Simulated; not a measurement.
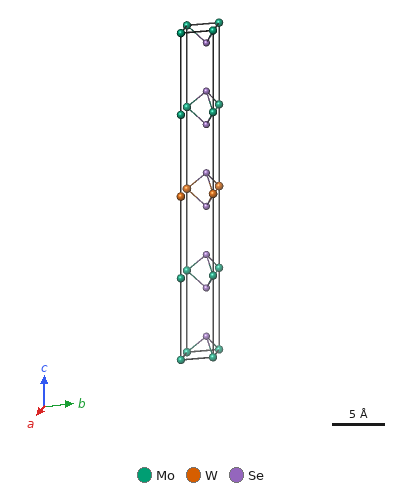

Figure 1. The input geometry (ball-and-stick view of the cell of the calculation, seen slightly off an axis). An atom can appear more than once, as a periodic image. Near neighbours in the periodic cell (some may lie outside the picture): Mo has 6 Se at 2.54 Å; W has 6 Se at 2.55 Å; Se has 3 Mo at 2.54 Å; Se has 3 W at 2.55 Å.

## Mo3WSe8: geometry relaxation (part 1 of 3)

System: Mo3WSe8 (P-6m2, 12 atoms in the cell).
Method: DFT PBE, scalar-relativistic, plane waves, PAW, no spin polarisation.

The structure was made by a generator, so it may or may not be a known phase.

What the program printed:
```
Engine: dft, x86_64-unknown-linux-gnu
Pseudopotentials: kind: paw
Pseudopotential: Mo, paw, valence charge 14, recommended cutoff 420 eV (normal), Mo.paw
Pseudopotential: W, paw, valence charge 14, recommended cutoff 420 eV (normal), W.paw
Pseudopotential: Se, paw, valence charge 16, recommended cutoff 420 eV (normal), Se.paw
Functional definition: PBE
  parameter kappa = 0.804
  parameter beta = 0.06672455060314922
  exchange = pbe_x(kappa = kappa, mu = beta*pi^2/3)
  correlation = pbe_c(beta = beta)
Crystal: 12 atoms, lattice volume = 311.716 Å³
Basis set: ecut = 420 eV, 6181 PW (Γ), exchange–correlation on 48×48×450 points (8 copies of the dense FFT grid, shifted against one another)
Bands: 111, of which v1, the nominal top of the filled ones, is band 92 counted from 1 (91 counted from 0)
Symmetry: 12 space group operations
Space group: P-6m2 (ITA 187), of the structure as read, at distance tolerance 6.8e-5 Å
k-points: 19 of 144 (time reversal used)
Non-local potential: Mo, projectors of the file, l = 0: 3, l = 1: 2, l = 2: 2, l = 3: 1
Non-local potential: W, projectors of the file, l = 0: 3, l = 1: 2, l = 2: 2, l = 3: 1
Non-local potential: Se, projectors of the file, l = 0: 2, l = 1: 2, l = 2: 3, l = 3: 1
PAW form: soft (Blöchl's): semilocal exchange-correlation on the pseudo side does not see the compensation charge
PAW one-centre angular grid: Mo, 590 points (default); XC on 64 Gauss nodes
PAW one-centre angular grid: W, 590 points (default); XC on 64 Gauss nodes
PAW one-centre angular grid: Se, 590 points (default); XC on 64 Gauss nodes
Initial density: superposition of atomic densities (neutral atoms: chi_scale 0, normalization atom), corrected by the library's trained network
Initial wavefunctions: pseudopotential atomic-orbital guess
Functional: x = pbe(κ = 0.804, μ = 0.2195149727645171), c = pbe(β = 0.06672455060314922)
SCF iter   1: F=—  HF=-69013.334249 eV  |F-HF|=—  |Δ(HF+E_count)|=         —  Δρ=4.28e-3  dr2=2.24e-2  ethr=1.77e-3  ⟨swp⟩=5.0  Hψ=6371  notcnv=0  defer=267
preconditioner: auto → Resta (q_TF=auto, 2.499 Å⁻¹)  ε∞=5.6  [insulator: Δε(μ)=1.422 eV  Ē_g=8.284 eV  n_scr=102 (ndim 8)  ℏωp=17.8 eV  f_vac=0.255  ε∞_Penn≈5.6]
SCF iter   2: F=—  HF=-69013.348620 eV  |F-HF|=—  |Δ(HF+E_count)|=   1.44e-2  Δρ=2.46e-3  dr2=7.20e-3  ethr=1.22e-5  ⟨swp⟩=2.2  Hψ=3377  notcnv=0  defer=316
SCF iter   3: F=—  HF=-69013.356723 eV  |F-HF|=—  |Δ(HF+E_count)|=   8.10e-3  Δρ=8.52e-4  dr2=5.61e-3  ethr=3.91e-6  ⟨swp⟩=2.0  Hψ=2844  notcnv=0  defer=318
SCF iter   4: F=—  HF=-69013.356313 eV  |F-HF|=—  |Δ(HF+E_count)|=   4.10e-4  Δρ=1.87e-4  dr2=4.18e-4  ethr=3.05e-6  ⟨swp⟩=2.0  Hψ=2459  notcnv=0  defer=323
SCF iter   5: F=—  HF=-69013.356287 eV  |F-HF|=—  |Δ(HF+E_count)|=   2.56e-5  Δρ=1.40e-4  dr2=2.04e-4  ethr=2.27e-7  ⟨swp⟩=2.0  Hψ=2402  notcnv=0  defer=234
SCF iter   6: F=—  HF=-69013.356262 eV  |F-HF|=—  |Δ(HF+E_count)|=   2.49e-5  Δρ=4.60e-5  dr2=4.26e-5  ethr=1.11e-7  ⟨swp⟩=2.0  Hψ=2565  notcnv=0  defer=223
SCF iter   7: F=—  HF=-69013.355935 eV  |F-HF|=—  |Δ(HF+E_count)|=   3.27e-4  Δρ=2.44e-5  dr2=7.98e-6  ethr=2.32e-8  ⟨swp⟩=2.0  Hψ=3121  notcnv=0  defer=225
SCF iter   8: F=—  HF=-69013.355935 eV  |F-HF|=—  |Δ(HF+E_count)|=   1.53e-7  Δρ=1.16e-5  dr2=1.89e-6  ethr=4.34e-9  ⟨swp⟩=2.0  Hψ=2991  notcnv=0  defer=225
SCF iter   9: F=—  HF=-69013.355936 eV  |F-HF|=—  |Δ(HF+E_count)|=   4.52e-7  Δρ=7.85e-6  dr2=1.28e-6  ethr=1.02e-9  ⟨swp⟩=2.1  Hψ=2523  notcnv=0  defer=225
SCF iter  10: F=—  HF=-69013.355935 eV  |F-HF|=—  |Δ(HF+E_count)|=   1.40e-7  Δρ=4.64e-6  dr2=3.31e-7  ethr=6.97e-10  ⟨swp⟩=2.0  Hψ=2375  notcnv=0  defer=225
SCF iter  11: F=-69013.355935 eV  HF=-69013.355936 eV  |F-HF|=3.00e-8  |Δ(HF+E_count)|=   3.04e-8  Δρ=2.47e-6  dr2=6.50e-8  ethr=5.43e-11  ⟨swp⟩=16.8  Hψ=16185  notcnv=0
SCF 1 converged in 11 iterations: F = -69013.355935 eV  dr2 = 6.50e-8
  greatest PAW one-centre occupation: 1.000 electrons in one spin orbital (limit 2), on the Se atom at site 6 (counted from 0), in its partial waves of l = 2
relax step   1: F+E_penalty+E_count = -69013.35593549 eV  Δ(F+E_penalty+E_count) = +0.000e0 eV  max|allowed force component| = 1.848e-3 eV/Å  Δτ_max = 0.0000 Å  P = -0.004 GPa  Ω = 311.716 Å³  (11 SCF iters, dr2 threshold 1.00e-7 eV, accepted)
Crystal: 12 atoms, lattice volume = 311.591 Å³
Initial density: handed on by an earlier stage of this run
Initial wavefunctions: those handed on with the density
iter 1 solved again at ethr=1.15e-8 eV; its pass at ethr=3.10e-3 eV (dr2=2.12e-5 eV) is discarded
SCF iter   1: F=—  HF=-69013.356255 eV  |F-HF|=—  |Δ(HF+E_count)|=         —  Δρ=4.95e-5  dr2=2.11e-5  ethr=1.15e-8  ⟨swp⟩=2.0  Hψ=7117  notcnv=0  defer=220
preconditioner: auto → Resta (q_TF=auto, 2.499 Å⁻¹)  ε∞=5.7  [insulator: Δε(μ)=1.219 eV  Ē_g=8.274 eV  n_scr=102 (ndim 8)  ℏωp=17.8 eV  f_vac=0.257  ε∞_Penn≈5.7]
SCF iter   2: F=—  HF=-69013.356262 eV  |F-HF|=—  |Δ(HF+E_count)|=   7.30e-6  Δρ=2.70e-5  dr2=3.25e-6  ethr=1.15e-8  ⟨swp⟩=2.0  Hψ=2377  notcnv=0  defer=220
SCF iter   3: F=—  HF=-69013.355948 eV  |F-HF|=—  |Δ(HF+E_count)|=   3.14e-4  Δρ=1.33e-5  dr2=1.16e-6  ethr=1.77e-9  ⟨swp⟩=2.0  Hψ=2433  notcnv=0  defer=220
SCF iter   4: F=—  HF=-69013.355948 eV  |F-HF|=—  |Δ(HF+E_count)|=   1.07e-7  Δρ=4.85e-6  dr2=1.47e-7  ethr=6.30e-10  ⟨swp⟩=2.0  Hψ=2431  notcnv=0  defer=220
SCF iter   5: F=—  HF=-69013.355948 eV  |F-HF|=—  |Δ(HF+E_count)|=   2.92e-9  Δρ=3.01e-6  dr2=8.92e-8  ethr=7.96e-11  ⟨swp⟩=2.0  Hψ=2537  notcnv=0  defer=220
SCF iter   6: F=—  HF=-69013.355948 eV  |F-HF|=—  |Δ(HF+E_count)|=   6.93e-9  Δρ=9.37e-7  dr2=1.05e-8  ethr=4.85e-11  ⟨swp⟩=2.0  Hψ=2280  notcnv=0  defer=220
SCF iter   7: F=—  HF=-69013.355948 eV  |F-HF|=—  |Δ(HF+E_count)|=  4.66e-10  Δρ=5.10e-7  dr2=2.58e-9  ethr=5.70e-12  ⟨swp⟩=2.0  Hψ=3241  notcnv=0  defer=220
SCF iter   8: F=—  HF=-69013.355948 eV  |F-HF|=—  |Δ(HF+E_count)|=   1.03e-9  Δρ=2.79e-7  dr2=7.28e-10  ethr=1.40e-12  ⟨swp⟩=2.0  Hψ=2418  notcnv=0  defer=220
SCF iter   9: F=-69013.355948 eV  HF=-69013.355948 eV  |F-HF|=4.37e-11  |Δ(HF+E_count)|=  1.46e-10  Δρ=1.10e-7  dr2=6.36e-11  ethr=1.00e-12  ⟨swp⟩=10.5  Hψ=12838  notcnv=0
SCF 2 converged in 9 iterations: F = -69013.355948 eV  dr2 = 6.36e-11
relax step   2: F+E_penalty+E_count = -69013.35594805 eV  Δ(F+E_penalty+E_count) = -1.256e-5 eV  max|allowed force component| = 3.588e-3 eV/Å  Δτ_max = 0.0008 Å  P = +0.002 GPa  Ω = 311.591 Å³  energy of the carried Pulay correction = +1.417e-5 eV  (9 SCF iters, dr2 threshold 2.13e-10 eV, rejected (line search))
Crystal: 12 atoms, lattice volume = 311.663 Å³
iter 1 solved again at ethr=5.21e-9 eV; its pass at ethr=3.10e-3 eV (dr2=9.58e-6 eV) is discarded
SCF iter   1: F=—  HF=-69013.355943 eV  |F-HF|=—  |Δ(HF+E_count)|=         —  Δρ=3.26e-5  dr2=9.48e-6  ethr=5.21e-9  ⟨swp⟩=2.0  Hψ=7116  notcnv=0  defer=128
preconditioner: auto → Resta (q_TF=auto, 2.499 Å⁻¹)  ε∞=5.7  [insulator: Δε(μ)=1.222 eV  Ē_g=8.274 eV  n_scr=102 (ndim 8)  ℏωp=17.8 eV  f_vac=0.257  ε∞_Penn≈5.7]
SCF iter   2: F=—  HF=-69013.355943 eV  |F-HF|=—  |Δ(HF+E_count)|=   6.05e-8  Δρ=1.76e-5  dr2=1.38e-6  ethr=5.15e-9  ⟨swp⟩=2.0  Hψ=2386  notcnv=0  defer=128
SCF iter   3: F=—  HF=-69013.355943 eV  |F-HF|=—  |Δ(HF+E_count)|=   1.99e-7  Δρ=8.81e-6  dr2=5.11e-7  ethr=7.51e-10  ⟨swp⟩=2.0  Hψ=2424  notcnv=0  defer=128
SCF iter   4: F=—  HF=-69013.355943 eV  |F-HF|=—  |Δ(HF+E_count)|=   5.34e-8  Δρ=3.13e-6  dr2=6.18e-8  ethr=2.78e-10  ⟨swp⟩=2.0  Hψ=2408  notcnv=0  defer=128
SCF iter   5: F=—  HF=-69013.355943 eV  |F-HF|=—  |Δ(HF+E_count)|=   1.98e-9  Δρ=1.84e-6  dr2=3.17e-8  ethr=3.36e-11  ⟨swp⟩=2.0  Hψ=2523  notcnv=0  defer=128
SCF iter   6: F=—  HF=-69013.355943 eV  |F-HF|=—  |Δ(HF+E_count)|=   2.01e-9  Δρ=6.88e-7  dr2=5.72e-9  ethr=1.72e-11  ⟨swp⟩=2.0  Hψ=2235  notcnv=0  defer=128
SCF iter   7: F=—  HF=-69013.355943 eV  |F-HF|=—  |Δ(HF+E_count)|=  3.20e-10  Δρ=3.28e-7  dr2=1.35e-9  ethr=3.11e-12  ⟨swp⟩=2.6  Hψ=3292  notcnv=0  defer=128
SCF iter   8: F=—  HF=-69013.355943 eV  |F-HF|=—  |Δ(HF+E_count)|=  3.06e-10  Δρ=1.57e-7  dr2=2.50e-10  ethr=1.00e-12  ⟨swp⟩=2.0  Hψ=2426  notcnv=0  defer=128
SCF iter   9: F=—  HF=-69013.355943 eV  |F-HF|=—  |Δ(HF+E_count)|=  4.37e-11  Δρ=6.28e-8  dr2=3.04e-11  ethr=1.00e-12  ⟨swp⟩=2.0  Hψ=2264  notcnv=0  defer=128
SCF iter  10: F=—  HF=-69013.355943 eV  |F-HF|=—  |Δ(HF+E_count)|=  4.37e-11  Δρ=2.75e-8  dr2=1.04e-11  ethr=1.00e-12  ⟨swp⟩=1.0  Hψ=1886  notcnv=0  defer=128
SCF iter  11: F=-69013.355943 eV  HF=-69013.355943 eV  |F-HF|=1.46e-11  |Δ(HF+E_count)|=    0.00e0  Δρ=1.03e-8  dr2=2.31e-12  ethr=1.00e-12  ⟨swp⟩=8.3  Hψ=10236  notcnv=0
SCF 3 converged in 11 iterations: F = -69013.355943 eV  dr2 = 2.31e-12
relax step   3: F+E_penalty+E_count = -69013.35594296 eV  Δ(F+E_penalty+E_count) = -7.466e-6 eV  max|allowed force component| = 8.627e-5 eV/Å  Δτ_max = 0.0003 Å  P = -0.001 GPa  Ω = 311.663 Å³  energy of the carried Pulay correction = +6.015e-6 eV  (11 SCF iters, accepted)
Crystal: 12 atoms, lattice volume = 311.581 Å³
iter 1 solved again at ethr=7.73e-9 eV; its pass at ethr=3.10e-3 eV (dr2=1.42e-5 eV) is discarded
SCF iter   1: F=—  HF=-69013.355953 eV  |F-HF|=—  |Δ(HF+E_count)|=         —  Δρ=4.68e-5  dr2=1.38e-5  ethr=7.73e-9  ⟨swp⟩=2.2  Hψ=7105  notcnv=0  defer=211
SCF iter   2: F=—  HF=-69013.355954 eV  |F-HF|=—  |Δ(HF+E_count)|=   8.83e-7  Δρ=2.28e-5  dr2=2.14e-6  ethr=7.52e-9  ⟨swp⟩=2.0  Hψ=2367  notcnv=0  defer=211
SCF iter   3: F=—  HF=-69013.355954 eV  |F-HF|=—  |Δ(HF+E_count)|=   2.49e-7  Δρ=1.28e-5  dr2=6.22e-7  ethr=1.16e-9  ⟨swp⟩=2.0  Hψ=2318  notcnv=0  defer=211
SCF iter   4: F=—  HF=-69013.355954 eV  |F-HF|=—  |Δ(HF+E_count)|=   4.15e-8  Δρ=2.92e-6  dr2=5.25e-8  ethr=3.38e-10  ⟨swp⟩=2.0  Hψ=2497  notcnv=0  defer=211
SCF iter   5: F=—  HF=-69013.355954 eV  |F-HF|=—  |Δ(HF+E_count)|=   9.66e-9  Δρ=2.73e-6  dr2=7.38e-8  ethr=2.85e-11  ⟨swp⟩=2.2  Hψ=3445  notcnv=0  defer=211
SCF iter   6: F=—  HF=-69013.355954 eV  |F-HF|=—  |Δ(HF+E_count)|=   6.91e-9  Δρ=8.24e-7  dr2=5.37e-9  ethr=2.85e-11  ⟨swp⟩=2.0  Hψ=2376  notcnv=0  defer=211
SCF iter   7: F=—  HF=-69013.355954 eV  |F-HF|=—  |Δ(HF+E_count)|=   1.31e-9  Δρ=3.50e-7  dr2=1.30e-9  ethr=2.92e-12  ⟨swp⟩=2.0  Hψ=3544  notcnv=0  defer=211
SCF iter   8: F=—  HF=-69013.355954 eV  |F-HF|=—  |Δ(HF+E_count)|=  3.20e-10  Δρ=1.19e-7  dr2=1.40e-10  ethr=1.00e-12  ⟨swp⟩=2.0  Hψ=3557  notcnv=0  defer=211
SCF iter   9: F=—  HF=-69013.355954 eV  |F-HF|=—  |Δ(HF+E_count)|=  1.02e-10  Δρ=9.74e-8  dr2=8.53e-11  ethr=1.00e-12  ⟨swp⟩=2.0  Hψ=2274  notcnv=0  defer=211
SCF iter  10: F=—  HF=-69013.355954 eV  |F-HF|=—  |Δ(HF+E_count)|=    0.00e0  Δρ=3.12e-8  dr2=1.21e-11  ethr=1.00e-12  ⟨swp⟩=1.6  Hψ=1930  notcnv=0  defer=211
SCF iter  11: F=-69013.355954 eV  HF=-69013.355954 eV  |F-HF|=1.46e-11  |Δ(HF+E_count)|=  1.46e-11  Δρ=1.56e-8  dr2=4.33e-12  ethr=1.00e-12  ⟨swp⟩=9.4  Hψ=10500  notcnv=0
SCF 4 converged in 11 iterations: F = -69013.355954 eV  dr2 = 4.33e-12
relax step   4: F+E_penalty+E_count = -69013.35595361 eV  Δ(F+E_penalty+E_count) = -1.066e-5 eV  max|allowed force component| = 1.135e-3 eV/Å  Δτ_max = 0.0009 Å  P = +0.000 GPa  Ω = 311.581 Å³  energy of the carried Pulay correction = +1.526e-5 eV  (11 SCF iters, accepted)
Crystal: 12 atoms, lattice volume = 311.363 Å³
iter 1 solved again at ethr=7.01e-8 eV; its pass at ethr=3.10e-3 eV (dr2=1.29e-4 eV) is discarded
SCF iter   1: F=—  HF=-69013.356297 eV  |F-HF|=—  |Δ(HF+E_count)|=         —  Δρ=1.45e-4  dr2=1.24e-4  ethr=7.01e-8  ⟨swp⟩=2.3  Hψ=7192  notcnv=0  defer=223
preconditioner: auto → Resta (q_TF=auto, 2.499 Å⁻¹)  ε∞=5.7  [insulator: Δε(μ)=1.215 eV  Ē_g=8.275 eV  n_scr=102 (ndim 8)  ℏωp=17.9 eV  f_vac=0.256  ε∞_Penn≈5.7]
SCF iter   2: F=—  HF=-69013.356300 eV  |F-HF|=—  |Δ(HF+E_count)|=   2.89e-6  Δρ=6.97e-5  dr2=1.90e-5  ethr=6.75e-8  ⟨swp⟩=2.0  Hψ=2308  notcnv=0  defer=223
SCF iter   3: F=—  HF=-69013.356291 eV  |F-HF|=—  |Δ(HF+E_count)|=   9.58e-6  Δρ=3.97e-5  dr2=5.22e-6  ethr=1.03e-8  ⟨swp⟩=2.0  Hψ=2351  notcnv=0  defer=223
SCF iter   4: F=—  HF=-69013.355981 eV  |F-HF|=—  |Δ(HF+E_count)|=   3.09e-4  Δρ=8.00e-6  dr2=3.87e-7  ethr=2.84e-9  ⟨swp⟩=2.0  Hψ=2788  notcnv=0  defer=223
SCF iter   5: F=—  HF=-69013.355981 eV  |F-HF|=—  |Δ(HF+E_count)|=   3.46e-8  Δρ=2.39e-6  dr2=7.17e-8  ethr=2.11e-10  ⟨swp⟩=2.0  Hψ=3542  notcnv=0  defer=223
SCF iter   6: F=—  HF=-69013.355981 eV  |F-HF|=—  |Δ(HF+E_count)|=   1.19e-9  Δρ=1.47e-6  dr2=1.94e-8  ethr=3.90e-11  ⟨swp⟩=2.0  Hψ=3555  notcnv=0  defer=223
SCF iter   7: F=—  HF=-69013.355981 eV  |F-HF|=—  |Δ(HF+E_count)|=   1.26e-8  Δρ=1.35e-6  dr2=1.68e-8  ethr=1.06e-11  ⟨swp⟩=2.3  Hψ=2556  notcnv=0  defer=223
SCF iter   8: F=—  HF=-69013.355981 eV  |F-HF|=—  |Δ(HF+E_count)|=  8.73e-10  Δρ=3.57e-7  dr2=1.11e-9  ethr=9.11e-12  ⟨swp⟩=2.0  Hψ=2413  notcnv=0  defer=223
SCF iter   9: F=—  HF=-69013.355981 eV  |F-HF|=—  |Δ(HF+E_count)|=  7.28e-10  Δρ=2.56e-7  dr2=5.48e-10  ethr=1.00e-12  ⟨swp⟩=2.0  Hψ=2420  notcnv=0  defer=223
SCF iter  10: F=—  HF=-69013.355981 eV  |F-HF|=—  |Δ(HF+E_count)|=  2.91e-11  Δρ=1.25e-7  dr2=1.86e-10  ethr=1.00e-12  ⟨swp⟩=2.0  Hψ=2334  notcnv=0  defer=223
SCF iter  11: F=-69013.355981 eV  HF=-69013.355981 eV  |F-HF|=2.91e-11  |Δ(HF+E_count)|=  5.82e-11  Δρ=5.49e-8  dr2=4.66e-11  ethr=1.00e-12  ⟨swp⟩=10.6  Hψ=11513  notcnv=0
SCF 5 converged in 11 iterations: F = -69013.355981 eV  dr2 = 4.66e-11
  greatest PAW one-centre occupation: 1.000 electrons in one spin orbital (limit 2), on the Se atom at site 9 (counted from 0), in its partial waves of l = 2
relax step   5: F+E_penalty+E_count = -69013.35598141 eV  Δ(F+E_penalty+E_count) = -2.779e-5 eV  max|allowed force component| = 2.494e-3 eV/Å  Δτ_max = 0.0026 Å  P = +0.002 GPa  Ω = 311.363 Å³  energy of the carried Pulay correction = +4.000e-5 eV  (11 SCF iters, dr2 threshold 8.05e-11 eV, accepted)
Crystal: 12 atoms, lattice volume = 311.098 Å³
Basis set: ecut = 420 eV, 6157 PW (Γ), exchange–correlation on 48×48×450 points (8 copies of the dense FFT grid, shifted against one another)
iter 1 solved again at ethr=1.23e-7 eV; its pass at ethr=3.10e-3 eV (dr2=2.27e-4 eV) is discarded
```

Run time: a run of the PBE cell relaxation behind this (12 atoms in its input) took 2 min of wall time on 4 threads of Arm Neoverse V1, with a peak memory of 1.3 GiB. Command: `dft run input.yaml --threads 4 --pin off --max-ram 8192MiB --backend cpu --events-out ev --progress --plain --runs-dir out`. The host was shared with other jobs. The program was a development build.
